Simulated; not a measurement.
# Muon sites in InF3

Aim: the sites at which an implanted muon comes to rest in InF3, and what a muon-spin experiment would see there. The muon is a hydrogen atom in the runs.

Method: DFT, PBE, plane-wave PAW, PAW set soft_1, spin-polarised where the cell is neutral, scalar-relativistic.

## Step 1: The starting structure

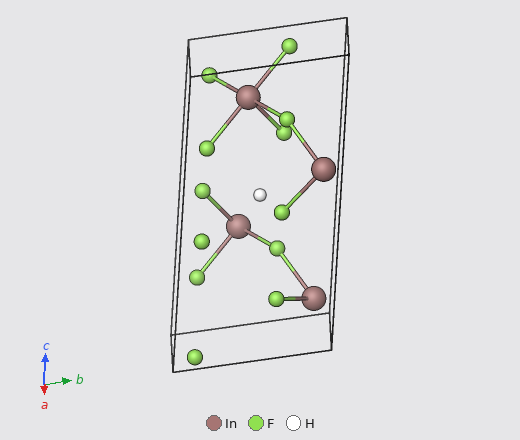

Start, viewed slightly off an axis; indium brown, fluorine green, hydrogen white. Bonds to atoms that aren't drawn are left out.

The cell holds 17 atoms: 4 In, 12 F and 1 H. Its edges and angles: a = 5.410 Å, b = 5.721 Å, c = 9.371 Å, α = 74.2°, β = 90.0°, γ = 61.8°. It derives from InF3. Nearest the centre at fractional (0.430, 0.113, 0.152): H17 at 0.00 Å, F12 at 2.15 Å, F13 at 2.22 Å, F16 at 2.28 Å, F6 at 2.37 Å, F10 at 2.40 Å, F8 at 2.46 Å, In4 at 2.94 Å. The cell carries charge +1.

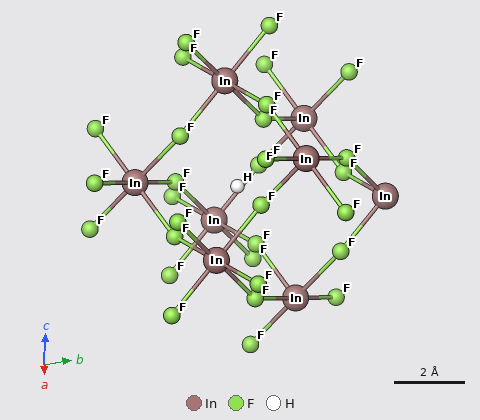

The atoms within 5 Å of the centre.

## Step 2: Start at (0.430, 0.113, 0.152), cell charge +1

The muon is put into a void, 2.15 Å from the nearest atom. The cell has one electron fewer, as for a bare positive muon.

input.yaml

```yaml
crystal:
  lattice:
    - [-5.4103, 0.0, 0.0]
    - [-2.70515, 1.56181908, 4.7925]
    - [0.0, 9.37091448, 0.0]
  atoms:
    - { symbol: In, position: [0.0, 0.0, 0.0] }
    - { symbol: In, position: [0.5, 0.0, 0.5] }
    - { symbol: In, position: [0.25, 0.5, 0.75] }
    - { symbol: In, position: [0.75, 0.5, 0.25] }
    - { symbol: F, position: [0.8208, 0.75, 0.6792] }
    - { symbol: F, position: [0.3208, 0.75, 0.1792] }
    - { symbol: F, position: [0.3208, 0.75, 0.5708] }
    - { symbol: F, position: [0.8208, 0.75, 0.0708] }
    - { symbol: F, position: [0.2334, 0.75, 0.875] }
    - { symbol: F, position: [0.7334, 0.75, 0.375] }
    - { symbol: F, position: [0.6792, 0.25, 0.8208] }
    - { symbol: F, position: [0.1792, 0.25, 0.3208] }
    - { symbol: F, position: [0.1792, 0.25, 0.9292] }
    - { symbol: F, position: [0.6792, 0.25, 0.4292] }
    - { symbol: F, position: [0.2666, 0.25, 0.625] }
    - { symbol: F, position: [0.7666, 0.25, 0.125] }
    - { symbol: H, position: [0.43034, 0.11348, 0.15205] }
total_charge: 1
kpoints:
  mp_grid: { grid: [2, 2, 2] }
scf:
  lower_state_search: "off"
  occupations: { method: fermi_dirac, width: 0.02 }
hamiltonian:
  xc: pbe
  pseudopotentials: { kind: paw, paw: { folder: soft_1 } }
output:
  forces: true
# [... lines on directions and stored grids left out ...]
relax:
  f_tol: 0.03
  max_steps: 35
```

Started as:

```sh
$ dft run input.yaml --threads 4 --pin off --max-ram 8192MiB --backend cpu --events-out ev --progress --plain --runs-dir out
```

Numbers of over 12 decimals in the logs are rounded to 6 here.

What it wrote:

```text
Engine: dft, aarch64-unknown-linux-gnu
Pseudopotentials: kind: paw
Pseudopotential: In, paw, valence charge 13, recommended cutoff 420 eV (normal), soft_1/In.paw
Pseudopotential: F, paw, valence charge 7, recommended cutoff 420 eV (normal), soft_1/F.paw
Pseudopotential: H, paw, valence charge 1, recommended cutoff 420 eV (normal), soft_1/H.paw
Functional definition: PBE
  parameter kappa = 0.804
  parameter beta = 0.066725
  exchange = pbe_x(kappa = kappa, mu = beta*pi^2/3)
  correlation = pbe_c(beta = beta)
Crystal: 17 atoms, lattice volume = 242.977 Å³
Basis set: ecut = 420 eV, 4721 PW (Γ), exchange–correlation on 80×80×128 points (8 copies of the dense FFT grid, shifted against one another)
Bands: 85, of which v1, the nominal top of the filled ones, is band 68 counted from 1 (67 counted from 0)
Symmetry: 1 space group operations
Space group: P1 (ITA 1), of the structure as read, at distance tolerance 6.2e-5 Å
k-points: 8
Non-local potential: In, projectors of the file, l = 0: 2, l = 1: 2, l = 2: 2, l = 3: 1
Non-local potential: F, projectors of the file, l = 0: 2, l = 1: 2, l = 2: 1
Non-local potential: H, projectors of the file, l = 0: 2, l = 1: 1
PAW form: soft (Blöchl's): semilocal exchange-correlation on the pseudo side does not see the compensation charge
PAW one-centre angular grid: In, 590 points (default); XC on 64 Gauss nodes
PAW one-centre angular grid: F, 110 points (default); XC on 64 Gauss nodes
PAW one-centre angular grid: H, 110 points (default); XC on 64 Gauss nodes
Initial density: superposition of atomic densities (chi_scale 0.1, normalization cell), built separately for each of the 2 bonded fragments (scf.initial_density.interfragment_charge_transfer: auto; true builds it for the cell as a whole; a typed value also counts as a typed key of the start: scf.initial_density.chi_scale says what that changes, if anything)
Initial wavefunctions: pseudopotential atomic-orbital guess
Functional: x = pbe(κ = 0.804, μ = 0.219515), c = pbe(β = 0.066725)
SCF iter   1: F=—  HF=-32125.603853 eV  |F-HF|=—  |Δ(HF+E_count)|=         —  Δρ=9.90e-2  dr2=2.30e1  ethr=3.10e-3  ⟨swp⟩=5.9  Hψ=2596  notcnv=0  defer=15
preconditioner: auto → Resta (q_TF=auto, 2.477 Å⁻¹)  ε∞=3.1  [insulator: Δε(μ)=3.296 eV  Ē_g=19.086 eV  σ=0.020 eV  W_gap=1.00  n_scr=60 (ndim 8)  ℏωp=27.8 eV  f_vac=0.133  D(μ)=0.00/eV (n_scr^D=0)  ε∞_Penn≈3.1]
SCF iter   2: F=—  HF=-32116.988442 eV  |F-HF|=—  |Δ(HF+E_count)|=    8.62e0  Δρ=3.95e-2  dr2=4.90e0  ethr=3.10e-3  ⟨swp⟩=3.0  Hψ=1302  notcnv=0  defer=97
SCF iter   3: F=—  HF=-32114.949503 eV  |F-HF|=—  |Δ(HF+E_count)|=    2.04e0  Δρ=2.11e-2  dr2=6.91e-1  ethr=3.10e-3  ⟨swp⟩=3.0  Hψ=1127  notcnv=0  defer=98
[...]
relax step  10: F+E_penalty+E_count = -32118.96814574 eV  Δ(F+E_penalty+E_count) = -4.662e-3 eV  max|allowed force component| = 1.343e-1 eV/Å  Δτ_max = 0.0571 Å  (6 SCF iters, dr2 threshold 8.39e-6 eV, accepted)
[...]
relax step  12: F+E_penalty+E_count = -32118.96988596 eV  Δ(F+E_penalty+E_count) = -5.386e-4 eV  max|allowed force component| = 1.054e-2 eV/Å  Δτ_max = 0.0136 Å  (7 SCF iters, accepted)
NSCF: frozen V_eff on 8 k-points
[...]
SCF converged after 7 iterations
Free energy (F): -32118.969886 eV
Harris-Foulkes:  -32118.969886 eV  (|F-HF|=1.76e-9)
Internal energy: -32118.969886 eV  (E = F + TS)
E sigma→0 (E₀):  -32118.969886 eV
Fermi energy:    3.152542 eV
[...]
--- Forces (eV/Å), atoms counted from 1 ---
  atom   1  In     0.00306107     0.00669561    -0.00846182
  atom   2  In     0.00030139    -0.00547550     0.00168631
  atom   3  In    -0.00031405    -0.01053962     0.00635857
  atom   4  In    -0.00289975     0.00967730    -0.00737735
  atom   5  F     -0.00212239     0.00550677    -0.00271781
  atom   6  F      0.00336826    -0.00695204     0.00414806
  atom   7  F      0.00146290     0.00232536    -0.00171964
  atom   8  F     -0.00351176     0.00059004    -0.00308571
[...]
atom  14  F      0.00152835     0.00099661    -0.00005923
  atom  15  F      0.00031720     0.00463646     0.00144538
  atom  16  F      0.00088090    -0.00639343    -0.00236456
  atom  17  H      0.00256875    -0.00330093     0.00044948
  max |Σ_I F_I| component: 9.83e-6 eV/Å
--- Band table (eV; the first three rows and the last of 8) ---
  k-point 0: bands = [... 64 lower, 1.1142, 1.1417, 1.1789, 1.2360, 5.0237, 7.4125, 7.5713, 10.0322, ... 13 higher]
  k-point 1: bands = [... 64 lower, 1.1010, 1.1485, 1.1792, 1.2288, 5.7244, 5.9738, 8.9322, 9.3274, ... 13 higher]
  k-point 2: bands = [... 64 lower, 1.0607, 1.0909, 1.1344, 1.2609, 7.1733, 7.4071, 7.6337, 8.7350, ... 13 higher]
  k-point 7: bands = [... 64 lower, 1.0718, 1.1514, 1.1797, 1.2070, 7.2634, 7.5252, 7.5889, 8.8262, ... 13 higher]
--- Relaxed structure (12 steps of the walk, 12 accepted, 0 SCFs on fresh bases) ---
  F+E_penalty+E_count = -32118.96988596 eV   max|allowed force component| = 1.054e-2 eV/Å
  atoms:
    - { symbol: In, position: [0.00010833, -0.00602815, 0.000565072] }
    - { symbol: In, position: [0.550353, -0.039201, 0.520087] }
    - { symbol: In, position: [0.279947, 0.485070, 0.759838] }
    - { symbol: In, position: [0.723994, 0.508560, 0.242194] }
    - { symbol: F, position: [0.841105, 0.711885, 0.713583] }
    - { symbol: F, position: [0.284854, 0.748795, 0.200545] }
    - { symbol: F, position: [0.312588, 0.761293, 0.563712] }
    - { symbol: F, position: [0.788741, 0.759751, 0.056425] }
    - { symbol: F, position: [0.278482, 0.740258, 0.884364] }
    - { symbol: F, position: [0.763239, 0.726759, 0.378787] }
    - { symbol: F, position: [0.717422, 0.243081, 0.802771] }
    - { symbol: F, position: [0.212915, 0.255310, 0.241980] }
    - { symbol: F, position: [0.214890, 0.242808, 0.975247] }
    - { symbol: F, position: [0.715245, 0.222807, 0.433404] }
    - { symbol: F, position: [0.276735, 0.246651, 0.622727] }
    - { symbol: F, position: [0.727100, 0.254504, 0.118724] }
    - { symbol: H, position: [0.242621, 0.251178, 0.137097] }
```

Run time: 32 s. Hardware: 4 threads of Arm Neoverse V1, shared host; peak memory 0.78 GiB.

Step by step:

```tsv
step	energy less that of the first step (eV)	largest force component (eV/Å)
1	0.0000	1.7364
2	-1.1572	1.4553
3	-1.9959	1.7480
4	-2.9731	2.4950
5	-3.6651	2.2038
6	-4.0628	1.1546
7	-4.1648	0.4311
8	-4.1852	0.2354
9	-4.1986	0.1677
10	-4.2032	0.1343
11	-4.2044	0.0477
12	-4.2050	0.0105
```

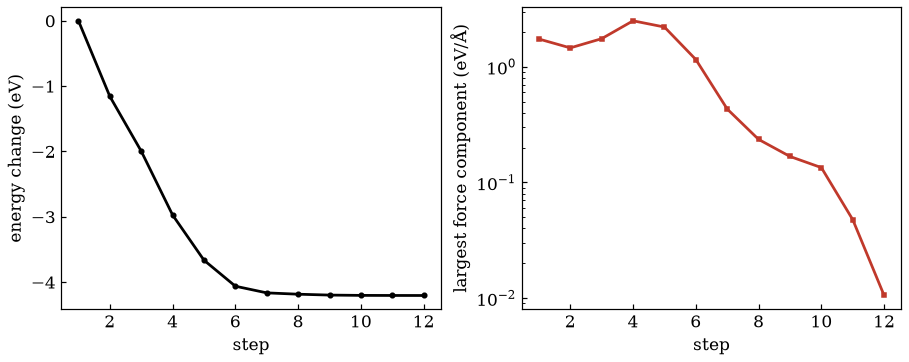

Energy and largest force along the relaxation.

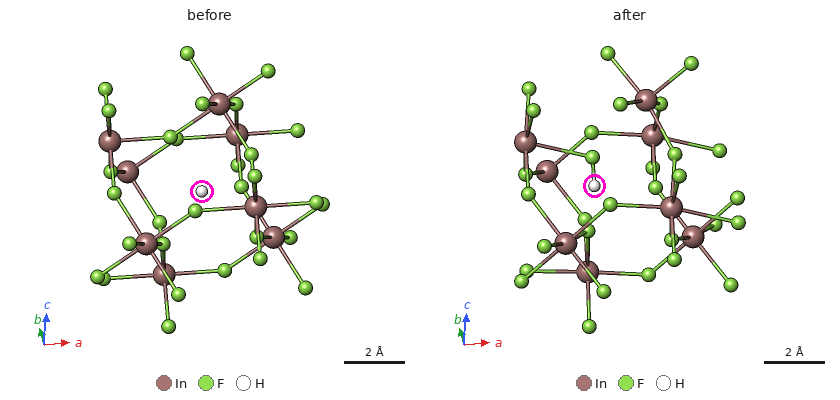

Before and after: the atoms that start within 5 Å of the centre. H17, which moves most, is ringed if it is among them.

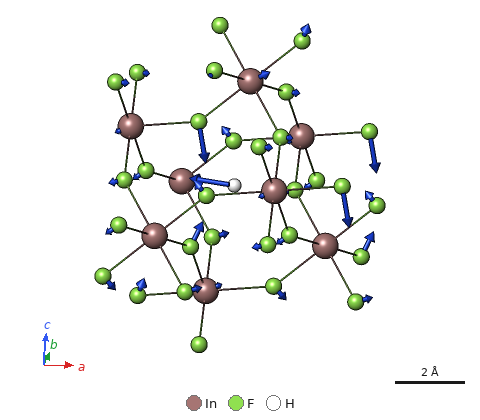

Displacements in the relaxation near the centre, exaggerated; the longest in the cell stands for 0.92 Å.

The atoms that moved most (Å):

```tsv
atom	dx	dy	dz	length
H17	0.643	0.075	0.660	0.925
F12	-0.197	-0.730	0.025	0.757
F13	-0.174	0.420	-0.034	0.456
F5	-0.007	0.263	-0.183	0.320
In2	-0.166	0.127	-0.188	0.281
F6	0.198	0.198	-0.006	0.280
F11	-0.188	-0.180	-0.033	0.262
F9	-0.218	0.073	-0.047	0.234
```

The relaxed structure:

```cif
data_structure
_symmetry_space_group_name_H-M 'P 1'
_symmetry_Int_Tables_number 1
_cell_length_a 5.4103
_cell_length_b 5.7206
_cell_length_c 9.3709
_cell_angle_alpha 74.156
_cell_angle_beta 90.000
_cell_angle_gamma 61.779
_cell_volume 242.98
loop_
_atom_site_label
_atom_site_type_symbol
_atom_site_fract_x
_atom_site_fract_y
_atom_site_fract_z
_atom_site_occupancy
In1 In 0.00011 0.99397 0.00057 1
In2 In 0.55035 0.96080 0.52009 1
In3 In 0.27995 0.48507 0.75984 1
In4 In 0.72399 0.50856 0.24219 1
F5 F 0.84110 0.71189 0.71358 1
F6 F 0.28485 0.74879 0.20054 1
F7 F 0.31259 0.76129 0.56371 1
F8 F 0.78874 0.75975 0.05643 1
F9 F 0.27848 0.74026 0.88436 1
F10 F 0.76324 0.72676 0.37879 1
F11 F 0.71742 0.24308 0.80277 1
F12 F 0.21291 0.25531 0.24198 1
F13 F 0.21489 0.24281 0.97525 1
F14 F 0.71524 0.22281 0.43340 1
F15 F 0.27673 0.24665 0.62273 1
F16 F 0.72710 0.25450 0.11872 1
H17 H 0.24262 0.25118 0.13710 1
```

Nearest to the muon at the end: F 1.00 Å, F 1.54 Å, F 2.64 Å, F 2.67 Å, F 2.67 Å, In 2.81 Å. The second moment of the nuclear dipoles gives a zero-field width Δ of 1.678 μs⁻¹; so close to fluorine the signal oscillates rather than decays.

With ¹⁹F at 1.00 Å and ¹⁹F at 1.54 Å as the nearest spin-1/2 nuclei, the zero-field signal is simulated from their dipoles alone.

Zero field, powder, muon with the nuclei of the cluster table alone, static positions. Table of muon polarisation, P(t) by time:

```tsv
time (μs)	muon polarisation, P(t)
0	1
1	-0.0579
2	0.246
3	0.0311
4	-0.0604
5	0.328
6	0.195
7	0.108
8	0.732
9	-0.0423
10	0.280
11	-0.246
12	0.211
13	0.338
14	0.417
15	0.192
```

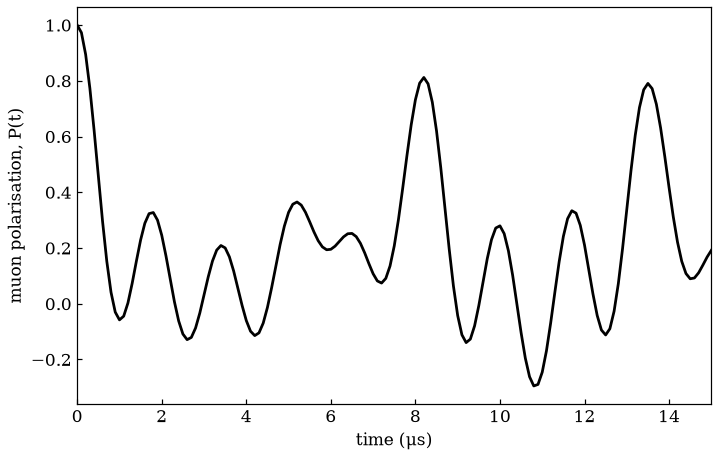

Muon polarisation, P(t), plotted against time.

The relaxation ends 247 meV an atom lower, with a largest force component of 0.011 eV/Å.

## Step 3: Start at (0.430, 0.113, 0.152), neutral cell

The muon is put into a void, 2.15 Å from the nearest atom. The cell keeps the electron, as for muonium.

Edit input.yaml of step 2 so:

```diff
@@ -22,4 +22,5 @@
     - { symbol: F, position: [0.7666, 0.25, 0.125] }
-    - { symbol: H, position: [0.43034, 0.11348, 0.15205] }
-total_charge: 1
+    - { symbol: H, position: [0.43034, 0.11348, 0.15205], spin: 0.8 }
+magnetization:
+  spin_polarized: true
 kpoints:
```

What it wrote:

```text
[...]
Crystal: 17 atoms, lattice volume = 242.977 Å³
Basis set: ecut = 420 eV, 4721 PW (Γ), exchange–correlation on 80×80×128 points (8 copies of the dense FFT grid, shifted against one another)
Bands: 86, of which v1, the nominal top of the filled ones, is band 69 counted from 1 (68 counted from 0)
Symmetry: 1 space group operations
[...]
k-points: 8
[...]
Starting moments: Σ|m| = 0.8 μB on 1 of 17 sites
[...]
SCF iter   1: F=—  HF=-32119.180397 eV  |F-HF|=—  |Δ(HF+E_count)|=         —  Δρ=4.97e-2 (↑4.93e-2 ↓4.97e-2)  dr2=1.80e1  dr2_m=3.77e-2  M=1.000 μB ∫|m|=1.004 μB  β_m=1.00  ethr=3.10e-3  ⟨swp⟩=5.9  Hψ=5335  notcnv=0  defer=7
[...]
spin=Collinear: Resta preconditioning applied to the charge; magnetization (m = ρ↑ − ρ↓) channel mixes plain (no charge-response kernel on spin).
[...]
F+E_penalty+E_count = -32111.90610881 eV   max|allowed force component| = 1.062e-2 eV/Å
  atoms:
    - { symbol: In, position: [-0.002422, 0.000672725, -0.00326736] }
    - { symbol: In, position: [0.497914, 0.00460739, 0.502629] }
    - { symbol: In, position: [0.246220, 0.506624, 0.746719] }
    - { symbol: In, position: [0.742758, 0.511785, 0.250366] }
    - { symbol: F, position: [0.804014, 0.758105, 0.694954] }
    - { symbol: F, position: [0.300263, 0.737217, 0.190821] }
    - { symbol: F, position: [0.305843, 0.753639, 0.555447] }
    - { symbol: F, position: [0.816419, 0.740784, 0.054173] }
    - { symbol: F, position: [0.262259, 0.750995, 0.873189] }
    - { symbol: F, position: [0.765807, 0.742664, 0.384891] }
    - { symbol: F, position: [0.687823, 0.251746, 0.806219] }
    - { symbol: F, position: [0.183136, 0.256619, 0.314172] }
    - { symbol: F, position: [0.185944, 0.253043, 0.935468] }
    - { symbol: F, position: [0.686956, 0.255530, 0.441141] }
    - { symbol: F, position: [0.234099, 0.253165, 0.625962] }
    - { symbol: F, position: [0.754971, 0.253197, 0.124618] }
    - { symbol: H, position: [0.458336, 0.083086, 0.154549] }
[key lines of the parts left out:]
SCF converged after 8 iterations
Magnetization: 1.0000 μB (69.0000 up, 68.0000 down)
Free energy (F): -32111.906109 eV
Fermi energy:    4.709724 eV
```

The job ended after 35 s (4 threads; peak memory 0.86 GiB; 2.3 min of CPU time).

Step by step:

```tsv
step	energy less that of the first step (eV)	largest force component (eV/Å)
1	0.0000	0.4396
2	-0.2544	0.2277
3	-0.3317	0.0988
4	-0.3420	0.0521
5	-0.3437	0.0383
6	-0.3448	0.0152
7	-0.3454	0.0106
```

The atoms that moved most (Å):

```tsv
atom	dx	dy	dz	length
F8	0.049	-0.170	-0.044	0.182
F6	0.146	0.089	-0.061	0.181
F10	-0.155	0.081	-0.035	0.179
F5	0.069	0.160	0.039	0.179
F15	0.167	0.014	0.015	0.169
H17	-0.069	-0.024	-0.146	0.163
F9	-0.159	-0.015	0.005	0.160
F7	0.071	-0.138	0.017	0.156
```

The relaxed structure:

```xyz
17
Lattice="-5.4103 0.0000 0.0000 -2.7052 1.5618 4.7925 0.0000 9.3709 0.0000" Properties=species:S:1:pos:R:3 pbc="T T T"
In    0.0113   -0.0296    0.0032
In   -2.7063    4.7173    0.0221
In   -2.7026    7.7887    2.4280
In   -5.4030    3.1455    2.4527
F    -6.4007    7.6964    3.6332
F    -3.6188    2.9396    3.5331
F    -3.6934    6.3821    3.6118
F    -6.4210    1.6646    3.5502
F    -3.4505    9.3555    3.5991
F    -6.1523    4.7667    3.5592
F    -4.4023    7.9482    1.2065
F    -1.6850    3.3449    1.2298
F    -1.6905    9.1614    1.2127
F    -4.4079    4.5330    1.2246
F    -1.9514    6.2612    1.2133
F    -4.7696    1.5632    1.2134
H    -2.7045    1.5780    0.3982
```

Nearest to the muon at the end: F 2.20 Å, F 2.21 Å, F 2.22 Å, F 2.42 Å, F 2.43 Å, F 2.45 Å. The cell's moment is 1.00 μB; no contact coupling was obtained.

(Part 1 of 2 ends here.)

[Logs are printed without paths, hosts, clocks, repeated set-up lines and the standing remarks that a program may print on its own settings, such as how far it seeks lower states.]

[Hosts, paths, dates, database ids (printed as entryN), source tags and the programs' standing remarks are cut or masked in the printed files.]
